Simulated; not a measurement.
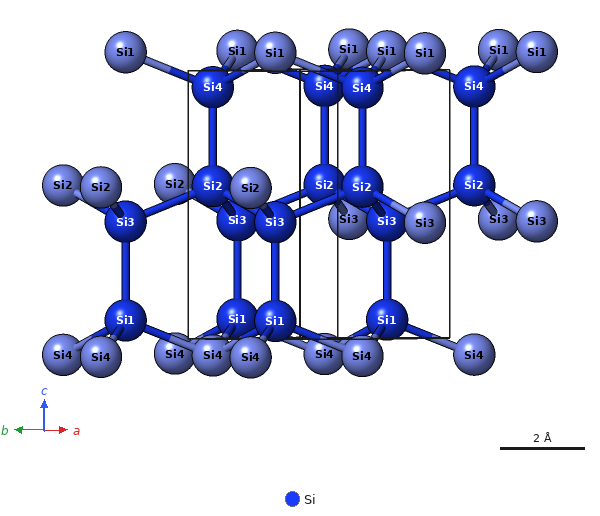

Fig. 1: The structure as given in the input (ball-and-stick view of the cell of the calculation, repeated 2 × 2 × 1, seen at an oblique angle; neighbours outside the cell are drawn fainter; atoms are numbered from 1 in the order of the input).

# Single-point calculation of Si

- system: Si (P6₃/mmc, 4 atoms in the cell)
- method: DFT, PBE, paw_fr, spin-orbit coupling

The structure derives from a Materials Project entry. Figures and captions count atoms from 1; the log counts them from 0 in places.

## Input
```yaml
crystal:
  lattice:
    - [3.7357422074, 0.0, 0.0]
    - [-1.8678711037, 3.2352476536, 0.0]
    - [0.0, 0.0, 6.4369247337]
  atoms:
    - { symbol: Si, position: [0.3333333333, 0.6666666667, 0.065863995] }
    - { symbol: Si, position: [0.6666666667, 0.3333333333, 0.565863995] }
    - { symbol: Si, position: [0.3333333333, 0.6666666667, 0.434136005] }
    - { symbol: Si, position: [0.6666666667, 0.3333333333, 0.934136005] }
basis:
  ecutwfc: 420
kpoints:
  mp_grid: { grid: [12, 12, 6] }
hamiltonian:
  xc: pbe
  pseudopotentials: { kind: paw_fr }
scf:
  occupations: { method: gaussian, width: 0.02 }
output:
  forces: true
  eigenvalues: true
  stress: true
magnetization:
  noncollinear: true
  spin_orbit: true
```

Machine: 1 thread of Intel Xeon @ 2.50GHz (Skylake/Cascade Lake), 64 GiB of memory available, shared host.

Run as:
```bash
dft run input.yaml --threads 1 --pin off --max-ram 2560MiB --backend cpu --events-out ev --progress --plain --runs-dir out
```

## What the program printed
```
Engine: dft, x86_64-unknown-linux-gnu
Pseudopotentials: kind: paw_fr
Pseudopotential: Si, paw_fr, valence charge 4, recommended cutoff 420 eV (normal), Si.paw#standard-fr
Functional definition: PBE
  parameter kappa = 0.804
  parameter beta = 0.06672455060314922
  exchange = pbe_x(kappa = kappa, mu = beta*pi^2/3)
  correlation = pbe_c(beta = beta)
non-collinear run that drives no moment, with spin-orbit: no starting moment large enough to seed its density (crystal.atoms[].spin), no starting occupations that ask for one, no magnetisation constraint and no magnetic field, so the semilocal B_xc is pinned to zero
Crystal: 4 atoms, lattice volume = 77.797 Å³
Basis set: ecut = 420 eV, 1545 PW (Γ), exchange–correlation on 50×50×90 points (8 copies of the dense FFT grid, shifted against one another)
Bands: 24, of which v1, the nominal top of the filled ones, is band 16 counted from 1 (15 counted from 0)
Symmetry: 24 space group operations + 24 with time reversal
Magnetic group: BNS 194.264 (UNI 1494), of the structure as read, at distance tolerance 4.3e-5 Å
k-points: 76 of 864
Projection manifold: j_resolved (fully-relativistic pseudo-atomic orbitals)
Non-local potential: Si, projectors of the file, l = 0: 2, l = 1: 4, l = 2: 4
PAW form: soft (Blöchl's): semilocal exchange-correlation on the pseudo side does not see the compensation charge
PAW one-centre angular grid: Si, 110 points (default); XC on 64 Gauss nodes
Initial density: superposition of atomic densities (chi_scale 0.1, normalization cell)
Initial wavefunctions: pseudopotential atomic-orbital guess
Functional: x = pbe(κ = 0.804, μ = 0.2195149727645171), c = pbe(β = 0.06672455060314922)
SCF iter   1: F=—  HF=-2543.500472 eV  |F-HF|=—  |Δ(HF+E_count)|=         —  Δρ=4.78e-2  dr2=1.66e0  dr2_m=0.00e0 (ungated)  ethr=3.10e-3  |M|=0.00e0 ∫|m|=0.00e0 μB  |m|>n=0.0e0 m-floor=0.0e0 τ_xc=0.0e0  β_m=0.30  ⟨swp⟩=7.1  Hψ=5918  notcnv=0
preconditioner: auto → none  [insulator: Δε(μ)=0.771 eV  Ē_g=8.114 eV  σ=0.020 eV  W_gap=1.00  n_scr=10 (ndim 8)  ℏωp=16.8 eV  f_vac=0.000  D(μ)=0.00/eV (n_scr^D=0)  ε∞_Penn≈5.3]
SCF iter   2: F=—  HF=-2543.244346 eV  |F-HF|=—  |Δ(HF+E_count)|=   2.56e-1  Δρ=3.16e-2  dr2=6.72e-1  dr2_m=0.00e0 (ungated)  ethr=3.10e-3  |M|=0.00e0 ∫|m|=0.00e0 μB  |m|>n=0.0e0 m-floor=0.0e0 τ_xc=0.0e0  β_m=0.56  ⟨swp⟩=1.0  Hψ=1217  notcnv=0  defer=34
SCF iter   3: F=—  HF=-2543.098928 eV  |F-HF|=—  |Δ(HF+E_count)|=   1.45e-1  Δρ=2.41e-3  dr2=3.14e-3  dr2_m=0.00e0 (ungated)  ethr=3.10e-3  |M|=0.00e0 ∫|m|=0.00e0 μB  |m|>n=0.0e0 m-floor=0.0e0 τ_xc=0.0e0  β_m=0.68  ⟨swp⟩=2.8  Hψ=1520  notcnv=0  defer=34
SCF iter   4: F=—  HF=-2543.099145 eV  |F-HF|=—  |Δ(HF+E_count)|=   2.17e-4  Δρ=2.67e-4  dr2=3.68e-5  dr2_m=0.00e0 (ungated)  ethr=1.96e-5  |M|=0.00e0 ∫|m|=0.00e0 μB  |m|>n=0.0e0 m-floor=0.0e0 τ_xc=0.0e0  β_m=0.76  ⟨swp⟩=2.8  Hψ=1592  notcnv=0  defer=244
SCF iter   5: F=—  HF=-2543.099167 eV  |F-HF|=—  |Δ(HF+E_count)|=   2.22e-5  Δρ=4.10e-5  dr2=9.34e-7  dr2_m=0.00e0 (ungated)  ethr=2.30e-7  |M|=0.00e0 ∫|m|=0.00e0 μB  |m|>n=0.0e0 m-floor=0.0e0 τ_xc=0.0e0  β_m=0.76  ⟨swp⟩=2.8  Hψ=1614  notcnv=0  defer=244
SCF iter   6: F=-2543.099168 eV  HF=-2543.099168 eV  |F-HF|=7.72e-8  |Δ(HF+E_count)|=   9.90e-7  Δρ=9.51e-6  dr2=4.47e-8  dr2_m=0.00e0 (ungated)  ethr=6.25e-10  |M|=0.00e0 ∫|m|=0.00e0 μB  |m|>n=0.0e0 m-floor=0.0e0 τ_xc=0.0e0  ⟨swp⟩=10.8  Hψ=5117  notcnv=0
SCF 1 converged in 6 iterations: F = -2543.099168 eV  dr2 = 4.47e-8
  greatest PAW one-centre occupation: 0.636 electrons in one spin orbital (limit 2), on the Si atom at site 3 (counted from 0), in its partial waves of l = 0
SCF converged after 6 iterations
Magnetization: |M| = 0.0000 μB,  M = (+0.0000, +0.0000, +0.0000) μB
Absolute magnetization: 0.0000 μB (∫|m|)
  site 0: m = (+0.0000, +0.0000, +0.0000) μB, |m| = 0.0000 μB  (R = 0.96 Å)
  site 1: m = (+0.0000, +0.0000, +0.0000) μB, |m| = 0.0000 μB  (R = 0.96 Å)
  site 2: m = (+0.0000, +0.0000, +0.0000) μB, |m| = 0.0000 μB  (R = 0.96 Å)
  site 3: m = (+0.0000, +0.0000, +0.0000) μB, |m| = 0.0000 μB  (R = 0.96 Å)
Free energy (F): -2543.099168 eV
Harris-Foulkes:  -2543.099168 eV  (|F-HF|=7.72e-8)
Internal energy: -2543.099168 eV  (E = F + TS)
E sigma→0 (E₀):  -2543.099168 eV
Fermi energy:    7.159061 eV
--- Per-component energies (eV) ---
  E_band       = 22.328364
  E_kinetic    = 163.551042
  E_local      = -106.672134  (includes V_loc(G=0)·N_el)
  E_nonlocal   = 104.750190
  E_hartree    = 29.521609
  E_xc         = -221.659441
  E_vxc        = -188.179713  (∫ρ·V_xc dr)
  E_paw        = -2051.463458  (= ΣΔE_a)
  E_vpaw       = -10.163552  (= ΣTr[D̂ρ^β])
  E_aug_tail   = 0.000024  (compensation charges beyond the density's cutoff)
  E_ewald      = -461.127000
  E_smearing   = -0.000000  (= −TS)
  E_closure    = 0.000000  (closes the sum)
  Σ components = -2543.099168   (vs F -2543.099168, Δ=0.00e0)
--- Forces (eV/Å), atoms counted from 1 ---
  atom   1  Si    -0.00000000    -0.00000000    -0.00678284
  atom   2  Si    -0.00000000     0.00000000    -0.00678284
  atom   3  Si     0.00000000    -0.00000000     0.00678284
  atom   4  Si     0.00000000     0.00000000     0.00678284
  max |Σ_I F_I| component: 2.08e-17 eV/Å
--- Stress (GPa, compression-positive) ---
        7.181843       0.000000       0.000000
        0.000000       7.181843       0.000000
        0.000000       0.000000       0.010838
  P = ⅓ Tr σ = 4.7915 GPa (47.915 kbar)
--- Band table (eV; the first three rows and the last of 76) ---
  k-point 0: bands = ["-5.6354", "-5.6354", "-3.4742", "-3.4742", "-0.6765", "-0.6765", "5.5011", "5.5011", "5.5333", "5.5333", "6.1457", "6.1457", "6.9150", "6.9150", "6.9491", "6.9491", "8.4349", "8.4349", "8.5585", "8.5585", "8.9903", "8.9903", "9.0115", "9.0115"]
  k-point 1: bands = ["-5.5491", "-5.5491", "-3.7701", "-3.7701", "-0.2139", "-0.2139", "5.2329", "5.2329", "5.5668", "5.5668", "5.5991", "5.5991", "6.7623", "6.7623", "6.7965", "6.7965", "8.5145", "8.5145", "9.1315", "9.1315", "9.1545", "9.1545", "9.2083", "9.2083"]
  k-point 2: bands = ["-5.2931", "-5.2931", "-4.3393", "-4.3393", "0.8516", "0.8516", "3.7111", "3.7111", "5.7585", "5.7585", "5.7910", "5.7910", "6.4221", "6.4221", "6.4556", "6.4556", "8.7449", "8.7449", "9.4177", "9.4177", "9.4813", "9.4813", "9.5008", "9.5008"]
  k-point 75: bands = ["-1.9925", "-1.9925", "-1.9896", "-1.9896", "-0.6954", "-0.6954", "-0.6881", "-0.6881", "2.1526", "2.1526", "2.1572", "2.1572", "4.5579", "4.5579", "4.5644", "4.5644", "8.1659", "8.1659", "8.1681", "8.1681", "10.0727", "10.0727", "10.0836", "10.0836"]
```

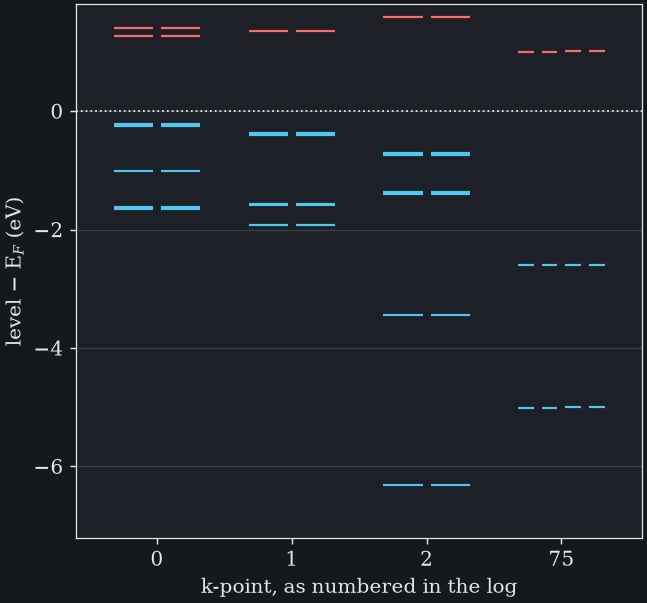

Fig. 2: Kohn–Sham levels near the Fermi level (dotted) at the few k-points that the log prints; levels within 0.02 eV of each other stand side by side. Among these points the highest filled and lowest empty levels are 1.22 eV apart; the gap on the full mesh, 0.42 eV, has an edge at a point that isn't printed.

## Summary

| quantity | value |
| --- | --- |
| outcome | converged |
| space group (tolerance 0.01 Å) | P6₃/mmc (194) |
| electrons treated | 16 |
| free energy | −2543.0992 eV |
| Fermi energy | 7.159 eV |
| gap on the k-point mesh | 0.42 eV |
| net moment of the cell | 0.00 μB |
| integrated absolute moment | 0.00 μB |
| pressure | 4.79 GPa |
| largest force (length of the vector) | 0.007 eV/Å |
| wall time | 19 s |
| peak memory | 0.56 GiB |

Settings chosen away from the usual ones: hamiltonian.pseudopotentials set to {"kind": "paw", "source": "dft"}; hamiltonian.pseudopotentials set to {"kind": "paw_fr"} (from {"kind": "paw", "source": "dft"}); magnetization set to {"noncollinear": true, "spin_orbit": true}.
